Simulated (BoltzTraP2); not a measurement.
# Cd₂SeS: the thermopower peaks and the band gap

Cd₂SeS (space group P3m1, No. 156), with a = 4.165 Å and c = 6.810 Å. Bands from the unnamed code with LDA, interpolated and summed by BoltzTraP2 with a constant relaxation time.

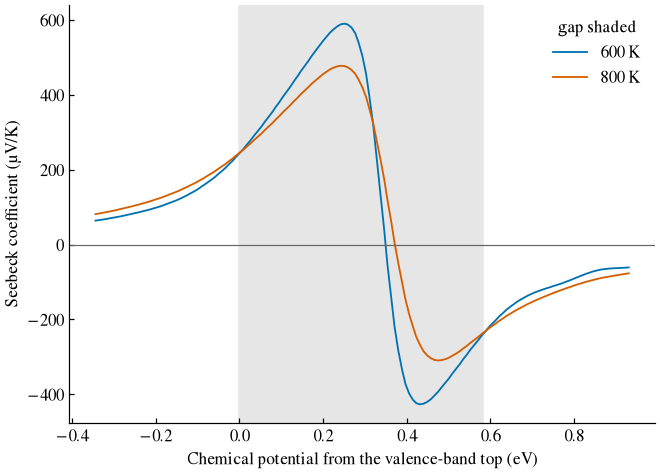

At 600 K S reaches 590 µV/K on the hole side of the gap and −427 µV/K on the electron side. It passes through zero at 0.35 eV, where the parts of holes and electrons cancel. The rule of Goldsmid and Sharp, E_g ≈ 2e|S|T at the largest |S|, gives 0.71 eV; the gap of these bands is 0.58 eV. The rule is rough where one side conducts better than the other, as here. LDA tends to make gaps too small, and the peaks with them. The bands have no spin–orbit coupling, which in a crystal with Cd shifts and splits the band edges somewhat. Whether Cd₂SeS takes this structure at room conditions isn't tested here.

Values given without a source come from calculations.

Wall times in the study that this comes from, which may hold more runs than are used here (LDA+D3(BJ), Cd2SeS, 4 atoms), all on 2 threads of AMD EPYC 9R45 (Zen 5), shared host:

| program | run | k-mesh | cutoff | dense mesh | wall time |
| --- | --- | --- | --- | --- | --- |
| unnamed code | SCF | 9×9×4 | 420 eV | – | 2.5 s |
| unnamed code | SCF, dense-mesh levels and bands, from a saved state | 9×9×4 | 420 eV | 18×18×10 | 15 s |
| BoltzTraP2 | BoltzTraP2 interpolation and integration | – | – | 18×18×10 | 3 s |
